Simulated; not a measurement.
**C$_{2}$H$_{3}$AlO$_{2}$: molecular dynamics (part 1 of 3)**

- system: C$_{2}$H$_{3}$AlO$_{2}$
- method: RKS revPBE/def2-SVP

The geometry comes from this level: PBE0-D4/def2-TZVP. Figures and captions count atoms from 1; the log counts them from 0 in places.

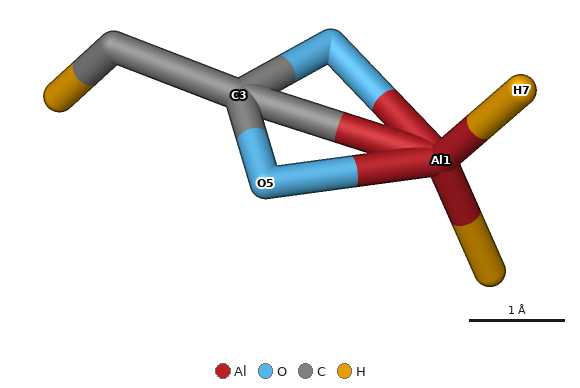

**Figure 1.** The input geometry (stick view, seen at a tilt; atoms are numbered from 1 in the order of the input). Sticks mark near contacts. Bond lengths as drawn: Al–C 2.25 Å, Al–H 1.58 Å, Al–O 1.93 Å, C–C 1.42 Å, C–H 1.10 Å and C–O 1.27 Å.

### The input
```yaml
crystal:
  periodic: [false, false, false]
  atoms:
    - {symbol: Al, position_ang: [-0.616261, 0.462848, 1.245825]}
    - {symbol: O, position_ang: [-0.864154, 0.183777, -0.646295]}
    - {symbol: C, position_ang: [0.277041, -0.379328, -0.634730]}
    - {symbol: C, position_ang: [0.788698, -1.015132, -1.800473]}
    - {symbol: O, position_ang: [0.896789, -0.451287, 0.474423]}
    - {symbol: H, position_ang: [-0.287800, 1.968724, 1.582315]}
    - {symbol: H, position_ang: [-1.515765, -0.495485, 2.116319]}
    - {symbol: H, position_ang: [1.413553, -0.331317, -2.393285]}
basis:
  gaussian: {orbitals: def2-SVP}
hamiltonian: {xc: {name: revPBE}}
md: {timestep: 2 fs, n_steps: 50, ensemble: nvt_nose_hoover, temperature: 1500, initial_velocities: maxwell_boltzmann, seed: 925}
```

Hardware: 2 threads of Arm Neoverse V2, 23 GiB of memory available, shared host.

Run as:
```bash
dft run in.yaml --threads 2 --pin off --events-out ev --progress --plain --max-ram 4352MiB
```

### What the program printed
```
Functional definition: revPBE
  name "revPBE"
  cite "Zhang & Yang, Phys. Rev. Lett. 80, 890 (1998) doi:10.1103/PhysRevLett.80.890"
  cite "Perdew, Burke & Ernzerhof, Phys. Rev. Lett. 77, 3865 (1996) doi:10.1103/PhysRevLett.77.3865"
  parameter kappa = 1.245
  parameter beta = 0.06672455060314922
  exchange = pbe_x(kappa = kappa, mu = beta*pi^2/3)
  correlation = pbe_c(beta = beta)
969 factors; their error is unknown
mean field evaluation 1: about -12795.9395 eV, gradient 5.3e1 eV
mean field evaluation 2: about -12751.3575 eV, gradient 1.4e2 eV
mean field evaluation 4: about -12801.1766 eV, gradient 1.2e1 eV
mean field evaluation 8: about -12801.4723 eV, gradient 2.0e-1 eV
mean field evaluation 16: about -12801.4227 eV, gradient 1.2e-3 eV
mean field -12801.42267013 eV, -470.4436060112 hartree, gradient 2.5e-5 eV, S^2 0.000000; 1 other end points of the search recorded, 0 dependent functions left out
the calculation of the forces begins
reference -12801.42271869 eV, -470.4436077958 hartree; 22, 22 occupied and 67, 67 virtual orbitals, 969 factors
md step     0: t =     0.00 fs  T =  1500.0 K  F+E_penalty+E_count = -12801.42267013 eV  E_kin = 1.163340 eV  conserved = -12800.25933014 eV  (52 SCF iters)
these checks for a lower state are left out or cut short: starts, cluster_reference, orbital_swaps, neighbouring_geometries, increment
969 factors; their error is unknown
mean field evaluation 32: about -12801.3137 eV, gradient 8.0e-6 eV
mean field -12801.31367671 eV, -470.4396005772 hartree, gradient 8.0e-6 eV, S^2 0.000000; 0 other end points of the search recorded, 0 dependent functions left out
the calculation of the forces begins
reference -12801.31372531 eV, -470.4396023631 hartree; 22, 22 occupied and 67, 67 virtual orbitals, 969 factors
md step     1: t =     2.00 fs  T =  1381.0 K  F+E_penalty+E_count = -12801.31367671 eV  E_kin = 1.071083 eV  conserved = -12800.24260220 eV  (33 SCF iters)
[... from here on the SCF iterations and repeated set-up lines of each step are left out, up to the last step ...]
md step     2: t =     4.00 fs  T =  1111.1 K  F+E_penalty+E_count = -12801.08901330 eV  E_kin = 0.861745 eV  conserved = -12800.22735234 eV  (32 SCF iters)
md step     3: t =     6.00 fs  T =   948.6 K  F+E_penalty+E_count = -12800.96863355 eV  E_kin = 0.735684 eV  conserved = -12800.23325438 eV  (33 SCF iters)
md step     4: t =     8.00 fs  T =   853.3 K  F+E_penalty+E_count = -12800.89515884 eV  E_kin = 0.661807 eV  conserved = -12800.23405318 eV  (34 SCF iters)
md step     5: t =    10.00 fs  T =   792.0 K  F+E_penalty+E_count = -12800.84603340 eV  E_kin = 0.614263 eV  conserved = -12800.23305407 eV  (34 SCF iters)
md step     6: t =    12.00 fs  T =   766.0 K  F+E_penalty+E_count = -12800.82625311 eV  E_kin = 0.594092 eV  conserved = -12800.23422525 eV  (35 SCF iters)
md step     7: t =    14.00 fs  T =   759.5 K  F+E_penalty+E_count = -12800.81905942 eV  E_kin = 0.589070 eV  conserved = -12800.23305082 eV  (35 SCF iters)
md step     8: t =    16.00 fs  T =   774.0 K  F+E_penalty+E_count = -12800.83354292 eV  E_kin = 0.600309 eV  conserved = -12800.23753669 eV  (32 SCF iters)
md step     9: t =    18.00 fs  T =   760.4 K  F+E_penalty+E_count = -12800.81993345 eV  E_kin = 0.589737 eV  conserved = -12800.23597557 eV  (32 SCF iters)
md step    10: t =    20.00 fs  T =   791.3 K  F+E_penalty+E_count = -12800.83026195 eV  E_kin = 0.613688 eV  conserved = -12800.22408929 eV  (32 SCF iters)
md step    11: t =    22.00 fs  T =   984.7 K  F+E_penalty+E_count = -12800.99708415 eV  E_kin = 0.763693 eV  conserved = -12800.24315914 eV  (32 SCF iters)
md step    12: t =    24.00 fs  T =  1072.6 K  F+E_penalty+E_count = -12801.07365748 eV  E_kin = 0.831877 eV  conserved = -12800.25438999 eV  (32 SCF iters)
md step    13: t =    26.00 fs  T =   854.3 K  F+E_penalty+E_count = -12800.88811576 eV  E_kin = 0.662571 eV  conserved = -12800.24100595 eV  (32 SCF iters)
md step    14: t =    28.00 fs  T =   523.4 K  F+E_penalty+E_count = -12800.61453875 eV  E_kin = 0.405899 eV  conserved = -12800.22632888 eV  (32 SCF iters)
md step    15: t =    30.00 fs  T =   366.0 K  F+E_penalty+E_count = -12800.48186776 eV  E_kin = 0.283868 eV  conserved = -12800.21731133 eV  (33 SCF iters)
md step    16: t =    32.00 fs  T =   510.3 K  F+E_penalty+E_count = -12800.60618038 eV  E_kin = 0.395782 eV  conserved = -12800.23153384 eV  (32 SCF iters)
md step    17: t =    34.00 fs  T =   722.9 K  F+E_penalty+E_count = -12800.78708494 eV  E_kin = 0.560661 eV  conserved = -12800.25039085 eV  (33 SCF iters)
md step    18: t =    36.00 fs  T =   706.3 K  F+E_penalty+E_count = -12800.76511490 eV  E_kin = 0.547761 eV  conserved = -12800.24484969 eV  (33 SCF iters)
md step    19: t =    38.00 fs  T =   605.2 K  F+E_penalty+E_count = -12800.65676254 eV  E_kin = 0.469374 eV  conserved = -12800.21835981 eV  (33 SCF iters)
md step    20: t =    40.00 fs  T =   764.4 K  F+E_penalty+E_count = -12800.79243902 eV  E_kin = 0.592862 eV  conserved = -12800.23445767 eV  (32 SCF iters)
md step    21: t =    42.00 fs  T =   998.9 K  F+E_penalty+E_count = -12800.98482289 eV  E_kin = 0.774681 eV  conserved = -12800.25035616 eV  (32 SCF iters)
md step    22: t =    44.00 fs  T =  1008.3 K  F+E_penalty+E_count = -12800.97875872 eV  E_kin = 0.782002 eV  conserved = -12800.24329882 eV  (32 SCF iters)
md step    23: t =    46.00 fs  T =   855.9 K  F+E_penalty+E_count = -12800.84106295 eV  E_kin = 0.663779 eV  conserved = -12800.22994016 eV  (32 SCF iters)
md step    24: t =    48.00 fs  T =   752.0 K  F+E_penalty+E_count = -12800.75317330 eV  E_kin = 0.583219 eV  conserved = -12800.22813591 eV  (32 SCF iters)
md step    25: t =    50.00 fs  T =   745.1 K  F+E_penalty+E_count = -12800.74655073 eV  E_kin = 0.577836 eV  conserved = -12800.23231189 eV  (33 SCF iters)
md step    26: t =    52.00 fs  T =   763.7 K  F+E_penalty+E_count = -12800.76056941 eV  E_kin = 0.592309 eV  conserved = -12800.23759505 eV  (33 SCF iters)
md step    27: t =    54.00 fs  T =   741.5 K  F+E_penalty+E_count = -12800.73142158 eV  E_kin = 0.575081 eV  conserved = -12800.23167232 eV  (33 SCF iters)
md step    28: t =    56.00 fs  T =   809.3 K  F+E_penalty+E_count = -12800.76971295 eV  E_kin = 0.627689 eV  conserved = -12800.22382690 eV  (33 SCF iters)
md step    29: t =    58.00 fs  T =  1000.7 K  F+E_penalty+E_count = -12800.94034063 eV  E_kin = 0.776068 eV  conserved = -12800.25394283 eV  (33 SCF iters)
md step    30: t =    60.00 fs  T =   937.5 K  F+E_penalty+E_count = -12800.87483174 eV  E_kin = 0.727088 eV  conserved = -12800.24610881 eV  (33 SCF iters)
md step    31: t =    62.00 fs  T =   701.0 K  F+E_penalty+E_count = -12800.65735820 eV  E_kin = 0.543705 eV  conserved = -12800.21961726 eV  (50 SCF iters)
md step    32: t =    64.00 fs  T =   671.2 K  F+E_penalty+E_count = -12800.63512589 eV  E_kin = 0.520566 eV  conserved = -12800.22716005 eV  (31 SCF iters)
md step    33: t =    66.00 fs  T =   797.0 K  F+E_penalty+E_count = -12800.73546819 eV  E_kin = 0.618135 eV  conserved = -12800.23733522 eV  (32 SCF iters)
md step    34: t =    68.00 fs  T =   872.9 K  F+E_penalty+E_count = -12800.78991972 eV  E_kin = 0.676983 eV  conserved = -12800.24165874 eV  (33 SCF iters)
md step    35: t =    70.00 fs  T =   776.7 K  F+E_penalty+E_count = -12800.70756303 eV  E_kin = 0.602379 eV  conserved = -12800.24279289 eV  (32 SCF iters)
md step    36: t =    72.00 fs  T =   574.1 K  F+E_penalty+E_count = -12800.51706869 eV  E_kin = 0.445257 eV  conserved = -12800.21694449 eV  (33 SCF iters)
md step    37: t =    74.00 fs  T =   635.4 K  F+E_penalty+E_count = -12800.56353241 eV  E_kin = 0.492787 eV  conserved = -12800.22288452 eV  (33 SCF iters)
md step    38: t =    76.00 fs  T =   889.4 K  F+E_penalty+E_count = -12800.77381960 eV  E_kin = 0.689758 eV  conserved = -12800.24534800 eV  (34 SCF iters)
md step    39: t =    78.00 fs  T =   969.8 K  F+E_penalty+E_count = -12800.81909322 eV  E_kin = 0.752166 eV  conserved = -12800.23965402 eV  (33 SCF iters)
md step    40: t =    80.00 fs  T =   874.8 K  F+E_penalty+E_count = -12800.72415825 eV  E_kin = 0.678451 eV  conserved = -12800.23003869 eV  (34 SCF iters)
md step    41: t =    82.00 fs  T =   790.5 K  F+E_penalty+E_count = -12800.63651823 eV  E_kin = 0.613090 eV  conserved = -12800.21848259 eV  (33 SCF iters)
md step    42: t =    84.00 fs  T =   899.8 K  F+E_penalty+E_count = -12800.71423788 eV  E_kin = 0.697852 eV  conserved = -12800.22259193 eV  (32 SCF iters)
md step    43: t =    86.00 fs  T =  1144.4 K  F+E_penalty+E_count = -12800.90331710 eV  E_kin = 0.887546 eV  conserved = -12800.23572692 eV  (30 SCF iters)
md step    44: t =    88.00 fs  T =  1285.1 K  F+E_penalty+E_count = -12801.00491613 eV  E_kin = 0.996670 eV  conserved = -12800.24473549 eV  (33 SCF iters)
md step    45: t =    90.00 fs  T =  1210.3 K  F+E_penalty+E_count = -12800.91442395 eV  E_kin = 0.938689 eV  conserved = -12800.22932707 eV  (34 SCF iters)
md step    46: t =    92.00 fs  T =  1096.1 K  F+E_penalty+E_count = -12800.81124698 eV  E_kin = 0.850092 eV  conserved = -12800.23067056 eV  (32 SCF iters)
md step    47: t =    94.00 fs  T =   964.3 K  F+E_penalty+E_count = -12800.69994554 eV  E_kin = 0.747898 eV  conserved = -12800.23592403 eV  (33 SCF iters)
md step    48: t =    96.00 fs  T =   746.3 K  F+E_penalty+E_count = -12800.50651476 eV  E_kin = 0.578765 eV  conserved = -12800.22369706 eV  (33 SCF iters)
md step    49: t =    98.00 fs  T =   612.5 K  F+E_penalty+E_count = -12800.38379863 eV  E_kin = 0.474992 eV  conserved = -12800.21450219 eV  (33 SCF iters)
these checks for a lower state are left out or cut short: starts, cluster_reference, orbital_swaps, neighbouring_geometries, increment
969 factors; their error is unknown
mean field -12800.45990461 eV, -470.4082250311 hartree, gradient 1.8e-5 eV, S^2 0.000000; 0 other end points of the search recorded, 0 dependent functions left out
the calculation of the forces begins
reference -12800.45995254 eV, -470.4082267923 hartree; 22, 22 occupied and 67, 67 virtual orbitals, 969 factors
969 factors; their error is unknown
mean field evaluation 416: about -12800.4598 eV, gradient 1.7e-1 eV
mean field -12800.45990461 eV, -470.4082250311 hartree, gradient 1.8e-5 eV, S^2 0.000000; 2 other end points of the search recorded, 0 dependent functions left out
the calculation of the forces begins
reference -12800.45995254 eV, -470.4082267923 hartree; 22, 22 occupied and 67, 67 virtual orbitals, 969 factors
md step    50: t =   100.00 fs  T =   711.8 K  F+E_penalty+E_count = -12800.45990461 eV  E_kin = 0.552048 eV  conserved = -12800.22323044 eV  (46 SCF iters)
```

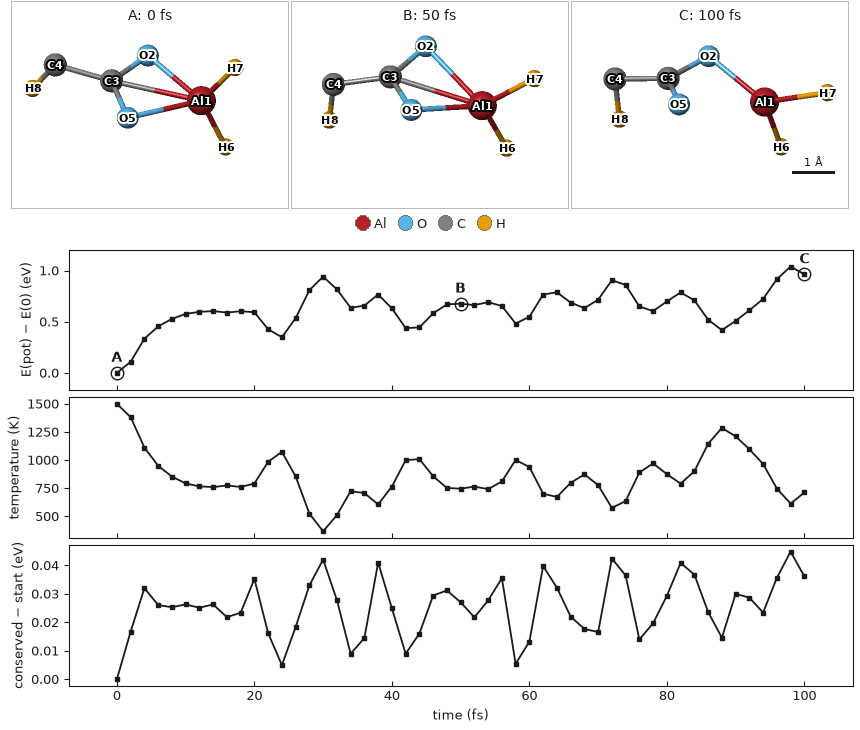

**Figure 2.** Frames of the molecular dynamics (ball-and-stick, seen at a tilt) above the curves, on which the letters mark them. The trajectory kept here has 51 frames over 100 fs. The temperature starts at 1500 K, ranges from 366 to 1500 K and averages 855 K over the second half. The potential energy ends 0.963 eV above its first value. The conserved quantity stays within 0.045 eV. After an unweighted best fit of the last frame on the first, the root-mean-square displacement is 0.53 Å.

```
Total energy: -12800.45995254 eV, -470.4082267923 hartree
Atom 0 at    -0.666876     0.654880     1.220733 Å, force    -0.677556     0.340948     1.556826 eV/Å
Atom 1 at    -0.871636     0.043873    -0.553827 Å, force    -0.875618     0.195818    -0.416891 eV/Å
Atom 2 at     0.285522    -0.543401    -0.649324 Å, force    -2.042349     0.525907     1.716059 eV/Å
Atom 3 at     0.954454    -0.681126    -1.846103 Å, force     1.572497     0.523721    -1.674871 eV/Å
Atom 4 at     0.858119    -0.880929     0.415413 Å, force     0.814396    -0.164010     1.483206 eV/Å
Atom 5 at    -0.339618     2.242586     1.179616 Å, force     0.395080    -0.371085    -0.313014 eV/Å
Atom 6 at    -1.535941     0.445713     2.777933 Å, force     0.776405    -0.468140    -1.615468 eV/Å
Atom 7 at     1.496767     0.328395    -1.794004 Å, force     0.037145    -0.583159    -0.735846 eV/Å
Dipole moment:     0.091664     0.169275    -0.069137 e Å
```

### Trajectory as extended XYZ (Å, eV, eV/Å), 51 frames, from step=0 to step=50
```
8
Properties=species:S:1:pos:R:3:forces:R:3 step=0 time_fs=0.0 energy=-12801.42267 temperature=1500.0
Al   -0.6163    0.4628    1.2458   -0.3351   0.2861   0.6896
O    -0.8642    0.1838   -0.6463   -1.2765   0.5012  -0.5211
C     0.2770   -0.3793   -0.6347    0.4434  -0.2839  -0.8568
C     0.7887   -1.0151   -1.8005   -0.1484  -0.5739  -0.0885
O     0.8968   -0.4513    0.4744    1.0523  -0.3394   0.9609
H    -0.2878    1.9687    1.5823    0.0487   0.2172   0.0472
H    -1.5158   -0.4955    2.1163   -0.1318  -0.1363   0.1298
H     1.4136   -0.3313   -2.3933    0.3474   0.3289  -0.3611
8
Properties=species:S:1:pos:R:3:forces:R:3 step=1 time_fs=2.0 energy=-12801.31368 temperature=1381.0
Al   -0.6161    0.4682    1.2543    0.2637   0.8077  -0.1931
O    -0.8893    0.1825   -0.6556    0.7540  -0.4464  -0.5188
C     0.3013   -0.3946   -0.6619   -2.1386   1.3425   1.3697
C     0.8041   -1.0021   -1.7933    0.7541  -0.6112  -1.6345
O     0.8855   -0.4660    0.4746    1.0264  -0.3656   0.4527
H    -0.3185    1.9639    1.6442    0.1553   0.3476  -0.1267
H    -1.4161   -0.3589    2.2298   -0.7511  -0.9231   0.6775
H     1.4455   -0.3262   -2.4130   -0.0640  -0.1514  -0.0268
8
Properties=species:S:1:pos:R:3:forces:R:3 step=2 time_fs=4.0 energy=-12801.08901 temperature=1111.1
Al   -0.6156    0.4747    1.2625    0.2984   0.8103  -0.3351
O    -0.9126    0.1802   -0.6661    1.9522  -0.9330  -0.4359
C     0.3187   -0.4055   -0.6847   -3.6755   2.3253   3.2220
C     0.8220   -0.9910   -1.7913    1.4440  -0.7364  -2.8120
O     0.8767   -0.4817    0.4758    0.8327  -0.3299  -0.0722
H    -0.3433    1.9724    1.7013    0.1969   0.3166  -0.3492
H    -1.3452   -0.2576    2.3692   -0.7151  -1.0233   0.5938
H     1.4750   -0.3269   -2.4338   -0.3335  -0.4295   0.1885
8
Properties=species:S:1:pos:R:3:forces:R:3 step=3 time_fs=6.0 energy=-12800.96863 temperature=948.6
Al   -0.6146    0.4824    1.2703   -0.0510   0.4626   0.3530
O    -0.9313    0.1757   -0.6777    2.5470  -1.0784  -0.1940
C     0.3243   -0.4090   -0.6972   -4.0846   2.4114   3.5689
C     0.8445   -0.9823   -1.7984    1.2373  -0.9073  -2.5114
O     0.8700   -0.4981    0.4769    0.5421  -0.2214  -0.3744
H    -0.3605    1.9930    1.7450    0.1748   0.1562  -0.5656
H    -1.3017   -0.1955    2.5313   -0.2299  -0.6404  -0.2434
H     1.4917   -0.3441   -2.4473   -0.1358  -0.1827  -0.0331
```

The run behind this (8 atoms in its input) took 62 s on 2 threads of Arm Neoverse V2. The machine was shared with other jobs. The program was a development build.
